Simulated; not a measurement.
# Charge state 0 of Ti_Al in Al2O3 (R-3c)

One charge state (0) of a substitutional impurity in Al2O3 (R-3c), run in a cell of 80 host atoms with 1 Al taken out and 1 Ti put in.

Program: an electronic-structure code. Level of theory: plane-wave PAW DFT, PBEsol; relaxation and single points of a defect supercell. Results are calculated unless marked as measured.

## Step 1: The structure

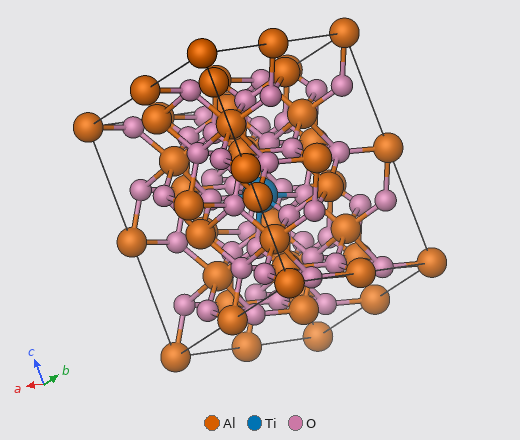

The cell as given, slightly off an axis (aluminium orange, titanium blue, oxygen pink). Bonds to atoms that aren't drawn are left out. Some periodic images of atoms are drawn too.

The cell holds 80 atoms: 31 Al, 1 Ti and 48 O. Its edges and angles: a = 10.278 Å, b = 10.278 Å, c = 10.278 Å, α = 55.3°, β = 55.3°, γ = 55.3°. It derives from Al2O3 (space group R-3c). Nearest the centre at fractional (0.426, 0.426, 0.426): Ti2 at 0.00 Å, O49 at 1.86 Å, O20 at 1.86 Å, O26 at 1.86 Å, O47 at 1.97 Å, O25 at 1.97 Å, O18 at 1.97 Å, Al1 at 2.66 Å.

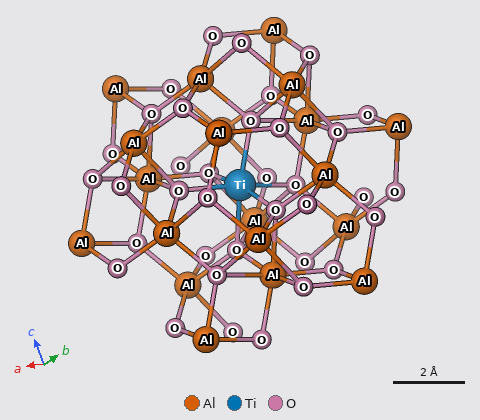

The atoms within 5 Å of the centre.

Coordinates:

```xyz
80
Lattice="4.7733 2.7559 8.6752 -4.7733 2.7559 8.6752 0.0000 -5.5117 8.6752" Properties=species:S:1:pos:R:3 pbc="T T T"
Al    0.0000    0.0000    8.4317
Ti    0.0000    0.0000   11.0876
Al    0.0000    0.0000    1.9253
Al    0.0000    0.0000    4.5811
O     0.9268   -1.3779    5.4220
O     1.6567    0.1137    7.5908
O    -1.6567   -0.1137    5.4220
O     0.7299    1.4916    5.4220
O    -0.7299   -1.4916    7.5908
O    -0.9268    1.3779    7.5908
Al    0.0000   -2.7559   12.7694
Al    0.0000   -2.7559   15.4252
Al    0.0000   -2.7559    6.2629
Al    0.0000   -2.7559    8.9188
O     0.9268   -4.1338    9.7597
O     1.6567   -2.6422   11.9285
O    -1.6567   -2.8696    9.7597
O     0.7299   -1.2642    9.7597
O    -0.7299   -4.2475   11.9285
O    -0.9268   -1.3779   11.9285
Al   -2.3867    1.3779   12.7694
Al   -2.3867    1.3779   15.4252
Al   -2.3867    1.3779    6.2629
Al   -2.3867    1.3779    8.9188
O    -1.4598    0.0000    9.7597
O    -0.7299    1.4916   11.9285
O    -4.0434    1.2642    9.7597
O    -1.6567    2.8696    9.7597
O    -3.1166   -0.1137   11.9285
O    -3.3135    2.7559   11.9285
Al   -2.3867   -1.3779   17.1070
Al   -2.3867   -1.3779   19.7628
Al   -2.3867   -1.3779   10.6005
Al   -2.3867   -1.3779   13.2564
O    -1.4598   -2.7559   14.0973
O    -0.7299   -1.2642   16.2661
O    -4.0434   -1.4916   14.0973
O    -1.6567    0.1137   14.0973
O    -3.1166   -2.8696   16.2661
O    -3.3135    0.0000   16.2661
Al    2.3867    1.3779   12.7694
Al    2.3867    1.3779   15.4252
Al    2.3867    1.3779    6.2629
Al    2.3867    1.3779    8.9188
O     3.3135    0.0000    9.7597
O     4.0434    1.4916   11.9285
O     0.7299    1.2642    9.7597
O     3.1166    2.8696    9.7597
O     1.6567   -0.1137   11.9285
O     1.4598    2.7559   11.9285
Al    2.3867   -1.3779   17.1070
Al    2.3867   -1.3779   19.7628
Al    2.3867   -1.3779   10.6005
Al    2.3867   -1.3779   13.2564
O     3.3135   -2.7559   14.0973
O     4.0434   -1.2642   16.2661
O     0.7299   -1.4916   14.0973
O     3.1166    0.1137   14.0973
O     1.6567   -2.8696   16.2661
O     1.4598    0.0000   16.2661
Al    0.0000    2.7559   17.1070
Al    0.0000    2.7559   19.7628
Al    0.0000    2.7559   10.6005
Al    0.0000    2.7559   13.2564
O     0.9268    1.3779   14.0973
O     1.6567    2.8696   16.2661
O    -1.6567    2.6422   14.0973
O     0.7299    4.2475   14.0973
O    -0.7299    1.2642   16.2661
O    -0.9268    4.1338   16.2661
Al    0.0000    0.0000   21.4446
Al    0.0000    0.0000   24.1004
Al    0.0000    0.0000   14.9382
Al    0.0000    0.0000   17.5940
O     0.9268   -1.3779   18.4349
O     1.6567    0.1137   20.6037
O    -1.6567   -0.1137   18.4349
O     0.7299    1.4916   18.4349
O    -0.7299   -1.4916   20.6037
O    -0.9268    1.3779   20.6037
```

Known beforehand: the electronic dielectric constant, (3.29, 3.29, 3.26), and the static one, (9.66, 9.66, 11.75), from a response run on this crystal (DFPT, PBEsol) at that run's own cell.

The cell's shortest repeat is 9.5 Å.

Spin is on, and the cell's moment is fixed at 1 μB.

## Step 2: Geometry, PBEsol

Random displacements of about 0.05 Å break the site symmetry at the start, so that the relaxation can reach a distorted minimum if there is one. Forces are taken at one point at (¼, ¼, ¼). The electron count is odd, so at least one spin is unpaired; this run locks the moment at 1 μB.

Input file q0_M1.relax/input.yaml:

```yaml
crystal:
  lattice:
    - [2.38665266, 1.37793456, 4.33762254]
    - [-2.38665266, 1.37793456, 4.33762254]
    - [0.0, -2.75586912, 4.33762254]
  atoms:
    - { symbol: Al, position: [0.6479532, 0.6479532, 0.6479532] }
    - { symbol: Al, position: [0.8520468, 0.8520468, 0.8520468] }
    - { symbol: Al, position: [0.1479532, 0.1479532, 0.1479532] }
    - { symbol: Al, position: [0.3520468, 0.3520468, 0.3520468] }
    - { symbol: O, position: [0.44416831, 0.05583169, 0.75] }
    - { symbol: O, position: [0.94416831, 0.25, 0.55583169] }
    - { symbol: O, position: [0.05583169, 0.75, 0.44416831] }
    - { symbol: O, position: [0.75, 0.44416831, 0.05583169] }
    - { symbol: O, position: [0.25, 0.55583169, 0.94416831] }
    - { symbol: O, position: [0.55583169, 0.94416831, 0.25] }
  supercell: [2, 2, 2]
  defects: [{ substitution: { at: 1, symbol: Ti } }]
basis:
  ecutwfc: 420
  xc_grid: 2
hamiltonian:
  xc: pbesol
  pseudopotentials: { kind: paw, paw: { folder: soft_1 }, xc_functional: pbe }
kpoints:
  mp_grid: { grid: [1, 1, 1], shift: [0.25, 0.25, 0.25] }
magnetization:
  spin_polarized: true
  initial_magnetization: 1
  spin_locking: { lock_magnetization: hard }
scf:
  occupations: { method: fixed }
  max_iter: 80
output:
  forces: true
  charged_corrections: { epsilon: [3.29, 3.29, 3.26], static_epsilon: [9.66, 9.66, 11.75] }
relax:
  f_tol: 0.02
  max_steps: 80
  random_displacement: { amplitude: 0.05, seed: 428 }
checkpoint:
  write: "../q0_M1.relax.run"
  compress: false
  write_wavefunctions: true
  write_every: 100000
```

The run is started by

```sh
> dft run input.yaml --threads 4 --pin off --max-ram 7536MiB --backend cpu --events-out ev --progress --plain --runs-dir out
```

Numbers of over 12 decimals in the logs are rounded to 6 here.

Output:

```text
[... repeated set-up lines and file paths are left out, and long positions are rounded to six places ...]
Engine: dft, x86_64-unknown-linux-gnu
Pseudopotentials: kind: paw
Pseudopotential: Al, paw, valence charge 3, recommended cutoff 420 eV (normal), soft_1/Al.paw
Pseudopotential: Ti, paw, valence charge 12, recommended cutoff 420 eV (normal), soft_1/Ti.paw
Pseudopotential: O, paw, valence charge 6, recommended cutoff 420 eV (normal), soft_1/O.paw
Functional definition: PBEsol
  exchange = pbesol_x
  correlation = pbesol_c
Crystal: 80 atoms, lattice volume = 684.717 Å³
Basis set: ecut = 420 eV, 13355 PW (Γ), exchange–correlation on 144×144×144 points (8 copies of the dense FFT grid, shifted against one another)
Bands: 277, of which v1, the nominal top of the filled ones, is band 197 counted from 1 (196 counted from 0)
Symmetry: 1 space group operations
k-points: 1
Non-local potential: Al, projectors of the file, l = 0: 2, l = 1: 2, l = 2: 1
Non-local potential: Ti, projectors of the file, l = 0: 3, l = 1: 2, l = 2: 3, l = 3: 1
Non-local potential: O, projectors of the file, l = 0: 2, l = 1: 2, l = 2: 1
PAW form: soft (Blöchl's): semilocal exchange-correlation on the pseudo side does not see the compensation charge
PAW frozen core: Al, regenerated for the run's functional, and the local potential with it (the file was generated under x = pbe(κ = 0.804, μ = 0.219515), c = pbe(β = 0.066725))
PAW frozen core: Ti, regenerated for the run's functional, and the local potential with it (the file was generated under x = pbe(κ = 0.804, μ = 0.219515), c = pbe(β = 0.066725))
PAW frozen core: O, regenerated for the run's functional, and the local potential with it (the file was generated under x = pbe(κ = 0.804, μ = 0.219515), c = pbe(β = 0.066725))
PAW one-centre angular grid: Al, 110 points (default); XC on 64 Gauss nodes
PAW one-centre angular grid: Ti, 590 points (default); XC on 64 Gauss nodes
PAW one-centre angular grid: O, 110 points (default); XC on 64 Gauss nodes
Initial density: superposition of atomic densities (chi_scale 0.1, normalization cell, long waves kept (reshape's long-wave potential 0.32 eV rms))
Starting moments: Σ|m| = 1 μB on 80 of 80 sites
Initial wavefunctions: pseudopotential atomic-orbital guess
Functional: x = pbesol(κ = 0.804, μ = 0.123457), c = pbesol(β = 0.046)
SCF iter   1: F=—  HF=-45807.006311 eV  |F-HF|=—  |Δ(HF+E_count)|=         —  Δρ=6.36e-2 (↑6.36e-2 ↓5.79e-2)  dr2=1.16e2  dr2_m=5.58e-1  M=1.000 μB ∫|m|=1.023 μB  β_m=0.30  ethr=3.10e-3  ⟨swp⟩=4.0  Hψ=1664  notcnv=0  defer=154
preconditioner: auto → Resta (q_TF=auto, 2.487 Å⁻¹)  ε∞=3.4  [insulator: Δε(μ)=0.034 eV  Ē_g=17.816 eV  n_scr=174 (ndim 8)  ℏωp=27.8 eV  f_vac=0.000  ε∞_Penn≈3.4]
spin=Collinear: Resta preconditioning applied to the charge; magnetization (m = ρ↑ − ρ↓) channel mixes plain (no charge-response kernel on spin).
SCF iter   2: F=—  HF=-45784.106497 eV  |F-HF|=—  |Δ(HF+E_count)|=    2.29e1  Δρ=3.16e-2 (↑3.16e-2 ↓3.06e-2)  dr2=2.77e1  dr2_m=3.55e-1  M=1.000 μB ∫|m|=1.035 μB  β_m=0.42  ethr=3.10e-3  ⟨swp⟩=3.5  Hψ=982  notcnv=0  defer=157
SCF iter   3: F=—  HF=-45777.227793 eV  |F-HF|=—  |Δ(HF+E_count)|=    6.88e0  Δρ=1.61e-2 (↑1.61e-2 ↓1.43e-2)  dr2=4.19e0  dr2_m=6.85e-2  M=1.000 μB ∫|m|=1.076 μB  β_m=0.46  ethr=3.10e-3  ⟨swp⟩=2.0  Hψ=843  notcnv=0  defer=154
SCF iter   4: F=—  HF=-45776.445729 eV  |F-HF|=—  |Δ(HF+E_count)|=   7.82e-1  Δρ=7.21e-3 (↑7.21e-3 ↓7.02e-3)  dr2=7.55e-1  dr2_m=9.41e-3  M=1.000 μB ∫|m|=1.069 μB  β_m=0.60  ethr=1.07e-3  ⟨swp⟩=3.0  Hψ=580  notcnv=0  defer=157
SCF iter   5: F=—  HF=-45776.361472 eV  |F-HF|=—  |Δ(HF+E_count)|=   8.43e-2  Δρ=1.55e-3 (↑1.55e-3 ↓1.25e-3)  dr2=5.87e-2  dr2_m=8.06e-4  M=1.000 μB ∫|m|=1.075 μB  β_m=0.74  ethr=1.92e-4  ⟨swp⟩=3.5  Hψ=798  notcnv=0  defer=157
SCF iter   6: F=—  HF=-45776.356727 eV  |F-HF|=—  |Δ(HF+E_count)|=   4.75e-3  Δρ=6.01e-4 (↑6.01e-4 ↓4.31e-4)  dr2=4.22e-3  dr2_m=3.06e-4  M=1.000 μB ∫|m|=1.076 μB  β_m=0.69  ethr=1.49e-5  ⟨swp⟩=4.0  Hψ=807  notcnv=0  defer=157
SCF iter   7: F=—  HF=-45776.357091 eV  |F-HF|=—  |Δ(HF+E_count)|=   3.64e-4  Δρ=2.85e-4 (↑2.85e-4 ↓1.36e-4)  dr2=6.21e-4  dr2_m=1.01e-4  M=1.000 μB ∫|m|=1.076 μB  β_m=0.85  ethr=1.07e-6  ⟨swp⟩=2.0  Hψ=958  notcnv=0  defer=157
SCF iter   8: F=—  HF=-45776.357218 eV  |F-HF|=—  |Δ(HF+E_count)|=   1.26e-4  Δρ=1.26e-4 (↑1.26e-4 ↓6.23e-5)  dr2=1.31e-4  dr2_m=2.23e-5  M=1.000 μB ∫|m|=1.076 μB  β_m=0.92  ethr=1.58e-7  ⟨swp⟩=2.0  Hψ=800  notcnv=0  defer=157
SCF iter   9: F=—  HF=-45776.357221 eV  |F-HF|=—  |Δ(HF+E_count)|=   3.46e-6  Δρ=8.66e-5 (↑8.66e-5 ↓4.18e-5)  dr2=4.46e-5  dr2_m=9.40e-6  M=1.000 μB ∫|m|=1.076 μB  β_m=0.89  ethr=3.33e-8  ⟨swp⟩=2.5  Hψ=797  notcnv=0  defer=157
SCF iter  10: F=—  HF=-45776.357219 eV  |F-HF|=—  |Δ(HF+E_count)|=   2.28e-6  Δρ=4.24e-5 (↑4.24e-5 ↓2.19e-5)  dr2=1.63e-5  dr2_m=2.04e-6  M=1.000 μB ∫|m|=1.076 μB  β_m=0.89  ethr=1.14e-8  ⟨swp⟩=2.0  Hψ=796  notcnv=0  defer=157
SCF iter  11: F=—  HF=-45776.357217 eV  |F-HF|=—  |Δ(HF+E_count)|=   1.70e-6  Δρ=1.56e-5 (↑1.56e-5 ↓1.12e-5)  dr2=4.03e-6  dr2_m=2.20e-7  M=1.000 μB ∫|m|=1.076 μB  β_m=0.83  ethr=2.54e-9  ⟨swp⟩=3.5  Hψ=1349  notcnv=0
SCF iter  12: F=—  HF=-45776.357217 eV  |F-HF|=—  |Δ(HF+E_count)|=   3.37e-7  Δρ=1.18e-5 (↑1.18e-5 ↓3.04e-6)  dr2=5.92e-7  dr2_m=2.08e-7  M=1.000 μB ∫|m|=1.076 μB  β_m=0.81  ethr=1.03e-9  ⟨swp⟩=3.5  Hψ=1349  notcnv=0
SCF iter  13: F=-45776.357217 eV  HF=-45776.357217 eV  |F-HF|=2.53e-8  |Δ(HF+E_count)|=   6.16e-9  Δρ=3.27e-6 (↑3.27e-6 ↓1.34e-6)  dr2=5.72e-8  dr2_m=1.41e-8  M=1.000 μB ∫|m|=1.076 μB  ethr=1.51e-10  ⟨swp⟩=2.5  Hψ=959  notcnv=0
SCF 1 converged in 13 iterations: F = -45776.357217 eV  dr2 = 5.72e-8
  greatest PAW one-centre occupation: 0.999 electrons in one spin orbital (limit 2), on the Ti atom at site 1 (counted from 0), in its partial waves of l = 1
relax step   1: F+E_penalty+E_count = -45776.35721685 eV  Δ(F+E_penalty+E_count) = +0.000e0 eV  max|allowed force component| = 2.453e0 eV/Å  Δτ_max = 0.0000 Å  (13 SCF iters, dr2 threshold 1.00e-5 eV, accepted)
[... the SCF cycles and remarks between the steps are left out from here to the last step ...]
relax step   2: F+E_penalty+E_count = -45777.90099930 eV  Δ(F+E_penalty+E_count) = -1.544e0 eV  max|allowed force component| = 1.014e0 eV/Å  Δτ_max = 0.0831 Å  (6 SCF iters, dr2 threshold 1.00e-4 eV, accepted)
relax step   3: F+E_penalty+E_count = -45778.66165168 eV  Δ(F+E_penalty+E_count) = -7.607e-1 eV  max|allowed force component| = 2.400e-1 eV/Å  Δτ_max = 0.0885 Å  (8 SCF iters, dr2 threshold 6.43e-5 eV, accepted)
[...]
relax step   7: F+E_penalty+E_count = -45778.67486380 eV  Δ(F+E_penalty+E_count) = -1.031e-3 eV  max|allowed force component| = 1.012e-1 eV/Å  Δτ_max = 0.0148 Å  (11 SCF iters, accepted)
relax step   8: F+E_penalty+E_count = -45778.67588173 eV  Δ(F+E_penalty+E_count) = -1.018e-3 eV  max|allowed force component| = 9.131e-2 eV/Å  Δτ_max = 0.0074 Å  (8 SCF iters, dr2 threshold 1.02e-5 eV, accepted)
relax step   9: F+E_penalty+E_count = -45778.67823206 eV  Δ(F+E_penalty+E_count) = -2.350e-3 eV  max|allowed force component| = 4.494e-2 eV/Å  Δτ_max = 0.0139 Å  (10 SCF iters, dr2 threshold 6.79e-6 eV, accepted)
relax step  10: F+E_penalty+E_count = -45778.67954209 eV  Δ(F+E_penalty+E_count) = -1.310e-3 eV  max|allowed force component| = 2.794e-2 eV/Å  Δτ_max = 0.0051 Å  (7 SCF iters, dr2 threshold 4.89e-7 eV, accepted)
relax step  11: F+E_penalty+E_count = -45778.67967757 eV  Δ(F+E_penalty+E_count) = -1.355e-4 eV  max|allowed force component| = 4.253e-2 eV/Å  Δτ_max = 0.0060 Å  (11 SCF iters, accepted)
relax step  12: F+E_penalty+E_count = -45778.67996059 eV  Δ(F+E_penalty+E_count) = -2.830e-4 eV  max|allowed force component| = 1.810e-2 eV/Å  Δτ_max = 0.0034 Å  (9 SCF iters, dr2 threshold 6.99e-7 eV, accepted)
relax step  13: F+E_penalty+E_count = -45778.67996062 eV  Δ(F+E_penalty+E_count) = -2.607e-8 eV  max|allowed force component| = 1.807e-2 eV/Å  Δτ_max = 0.0000 Å  (4 SCF iters, accepted)
relax step  14: F+E_penalty+E_count = -45778.67999503 eV  Δ(F+E_penalty+E_count) = -3.442e-5 eV  max|allowed force component| = 6.805e-3 eV/Å  Δτ_max = 0.0009 Å  (7 SCF iters, accepted)
SCF iter   1: F=—  HF=-45778.680010 eV  |F-HF|=—  |Δ(HF+E_count)|=         —  Δρ=2.29e-5 (↑2.29e-5 ↓1.62e-5)  dr2=8.61e-6  dr2_m=4.56e-7  M=1.000 μB ∫|m|=1.098 μB  β_m=0.30  ethr=2.53e-8  ⟨swp⟩=4.0  Hψ=984  notcnv=0  defer=148
SCF iter   2: F=—  HF=-45778.680008 eV  |F-HF|=—  |Δ(HF+E_count)|=   1.55e-6  Δρ=1.65e-5 (↑1.65e-5 ↓1.08e-5)  dr2=3.87e-6  dr2_m=2.86e-7  M=1.000 μB ∫|m|=1.098 μB  β_m=0.61  ethr=2.19e-9  ⟨swp⟩=1.5  Hψ=571  notcnv=0  defer=148
SCF iter   3: F=—  HF=-45778.680007 eV  |F-HF|=—  |Δ(HF+E_count)|=   1.06e-6  Δρ=7.05e-6 (↑7.05e-6 ↓2.80e-6)  dr2=2.63e-7  dr2_m=7.38e-8  M=1.000 μB ∫|m|=1.098 μB  β_m=0.66  ethr=9.86e-10  ⟨swp⟩=2.0  Hψ=799  notcnv=0  defer=148
iter 4 did not close the SCF: its close was put off for a magnetic moment that had not settled (scf_convergence_deferred on its scf_iter line)
SCF iter   4: F=-45778.680007 eV  HF=-45778.680007 eV  |F-HF|=6.12e-9  |Δ(HF+E_count)|=   1.25e-8  Δρ=5.26e-6 (↑5.26e-6 ↓1.08e-6)  dr2=8.78e-8  dr2_m=4.61e-8  M=1.000 μB ∫|m|=1.098 μB  β_m=0.83  ethr=2.54e-11  ⟨swp⟩=3.5  Hψ=1349  notcnv=0
iter 5 did not close the SCF: its close was put off for a magnetic moment that had not settled (scf_convergence_deferred on its scf_iter line)
SCF iter   5: F=-45778.680007 eV  HF=-45778.680007 eV  |F-HF|=1.93e-8  |Δ(HF+E_count)|=   4.67e-8  Δρ=3.14e-6 (↑3.14e-6 ↓1.23e-6)  dr2=4.86e-8  dr2_m=1.46e-8  M=1.000 μB ∫|m|=1.098 μB  β_m=0.92  ethr=2.23e-11  ⟨swp⟩=1.5  Hψ=1362  notcnv=0
iter 6 did not close the SCF: its close was put off for a magnetic moment that had not settled (scf_convergence_deferred on its scf_iter line)
SCF iter   6: F=-45778.680007 eV  HF=-45778.680007 eV  |F-HF|=2.33e-8  |Δ(HF+E_count)|=   2.06e-8  Δρ=1.73e-6 (↑1.73e-6 ↓1.20e-6)  dr2=3.24e-8  dr2_m=2.71e-9  M=1.000 μB ∫|m|=1.098 μB  β_m=0.89  ethr=1.24e-11  ⟨swp⟩=2.0  Hψ=1370  notcnv=0
SCF iter   7: F=-45778.680007 eV  HF=-45778.680007 eV  |F-HF|=1.93e-9  |Δ(HF+E_count)|=   3.97e-9  Δρ=9.52e-7 (↑9.52e-7 ↓3.61e-7)  dr2=4.48e-9  dr2_m=1.30e-9  M=1.000 μB ∫|m|=1.098 μB  ethr=8.23e-12  ⟨swp⟩=1.0  Hψ=1361  notcnv=0
SCF 15 converged in 7 iterations: F = -45778.680007 eV  dr2 = 4.48e-9
relax step  15: F+E_penalty+E_count = -45778.68000722 eV  Δ(F+E_penalty+E_count) = -1.218e-5 eV  max|allowed force component| = 1.066e-3 eV/Å  Δτ_max = 0.0004 Å  (7 SCF iters, accepted)
NSCF: frozen V_eff on 1 k-points
the band table was solved once a step of the walk had ended and its energy, with any forces and stress, was formed, with the checks that follow a solve (2867 applications of the Hamiltonian). They found nothing against the state; [...]
SCF converged after 7 iterations
Stability checked in part: among states of this total moment the steps that led to this state did not find it unstable. No probe was made; neither looks for a lower state of another moment (fixed_total_moment; see scf.lower_state_search)
Magnetization: 1.0000 μB (197.0000 up, 196.0000 down)
Absolute magnetization: 1.0931 μB (∫|ρ↑−ρ↓|, with the PAW one-centre terms)
Spin contamination: 0.0020 ħ² per cell (⟨S²⟩ above its minimum at these occupations)
Per-site moments (μB) at R_I (Å): [(0.000182362, 0.764281), (0.629368, 0.786339), (2.1910359461370844e-5, 0.767077), [... 77 left out ...]
Free energy (F): -45778.680007 eV
Harris-Foulkes:  -45778.680007 eV  (|F-HF|=1.93e-9)
Internal energy: -45778.680007 eV  (E = F + TS)
E sigma→0 (E₀):  -45778.680007 eV
Fermi energy:    12.010230 (↑ 12.010230, ↓ 7.653922) eV
--- Per-component energies (eV) ---
  E_band       = 302.301239
  E_kinetic    = 9353.536386
  E_local      = -16949.670460  (includes V_loc(G=0)·N_el)
  E_nonlocal   = 2882.762396
  E_hartree    = 6471.795470
  E_xc         = -4758.435011
  E_vxc        = -5530.800941  (∫ρ·V_xc dr)
  E_paw        = -22741.067164  (= ΣΔE_a)
  E_vpaw       = -2397.156457  (= ΣTr[D̂ρ^β])
  E_aug_tail   = 0.037966  (compensation charges beyond the density's cutoff)
  E_ewald      = -20040.066105
  E_core_change = 2.426515  (= ΣΔE_core)
  E_smearing   = -0.000000  (= −TS)
  E_closure    = 0.000000  (closes the sum)
  Σ components = -45778.680007   (vs F -45778.680007, Δ=0.00e0)
--- Forces (eV/Å), atoms counted from 1 ---
  atom   1  Al    -0.00011490    -0.00056948    -0.00008765
  atom   2  Ti     0.00082186    -0.00106637     0.00096531
  [... 15 atoms left out ...]
  atom  18  O      0.00048082     0.00026261     0.00015756
  [... 1 atom left out ...]
  atom  20  O     -0.00013362     0.00091517    -0.00088714
  [... 4 atoms left out ...]
  atom  25  O     -0.00057370    -0.00006904    -0.00013402
  atom  26  O      0.00074057     0.00033621    -0.00013742
  [... 20 atoms left out ...]
  atom  47  O      0.00020452     0.00075491    -0.00016058
  [... 1 atom left out ...]
  atom  49  O     -0.00008932     0.00081534     0.00052939
  [... 3 atoms left out ...]
  atom  53  Al    -0.00021034     0.00027410     0.00051016
  [... 9 atoms left out ...]
  atom  63  Al     0.00035843    -0.00012932    -0.00028395
  [... 17 atoms left out ...]
  max |Σ_I F_I| component: 1.65e-5 eV/Å
--- Band table (eV) ---
  k-point 0 ↑: bands = ["-46.4540", "-23.2599", "-22.8639", "-22.8071", [... 269 left out ...] "20.5485", "20.5794", "20.6872", "20.7178"]
  k-point 0 ↓: bands = ["-45.6489", "-22.9621", "-21.8515", "-21.7338", [... 269 left out ...] "20.5659", "20.5893", "20.7050", "20.7284"]
--- Relaxed structure (15 steps of the walk, 15 accepted, 0 SCFs on fresh bases) ---
  F+E_penalty+E_count = -45778.68000722 eV   max|allowed force component| = 1.066e-3 eV/Å
  atoms:
    - { symbol: Al, position: [0.324140, 0.321747, 0.324221] }
    - { symbol: Ti, position: [0.431926, 0.424802, 0.425615] }
    [... 15 atoms left out ...]
    - { symbol: O, position: [0.375429, 0.212507, 0.530151] }
    [... 1 atom left out ...]
    - { symbol: O, position: [0.267429, 0.474461, 0.637131] }
    [... 4 atoms left out ...]
    - { symbol: O, position: [0.217458, 0.527115, 0.376517] }
    - { symbol: O, position: [0.473029, 0.638879, 0.265815] }
    [... 20 atoms left out ...]
    - { symbol: O, position: [0.529147, 0.376449, 0.212568] }
    [... 1 atom left out ...]
    - { symbol: O, position: [0.634985, 0.269490, 0.473618] }
    [... 3 atoms left out ...]
    - { symbol: Al, position: [0.574634, 0.068745, 0.576081] }
    [... 9 atoms left out ...]
    - { symbol: Al, position: [0.574767, 0.575749, 0.070996] }
    [... 17 atoms left out ...]
```

Wall time 3.3 min (4 threads of AMD EPYC 7R13 (Zen 3), shared host); peak memory 2.5 GiB; 13 min of CPU time.

(Part 1 of 2 ends here.)

[Logs are printed without paths, hosts, clocks, repeated set-up lines and the standing remarks that a program may print on its own settings, such as how far it seeks lower states.]

[Hosts, paths, dates, database ids (printed as entryN), source tags and the programs' standing remarks are cut or masked in the printed files.]

[A defect's name tells the site on which it was built; relaxed atoms can leave that site.]

[For some hosts the program warned that the k-mesh of the response run may be too coarse for force constants and the static dielectric constant; such warnings are not shown here.]
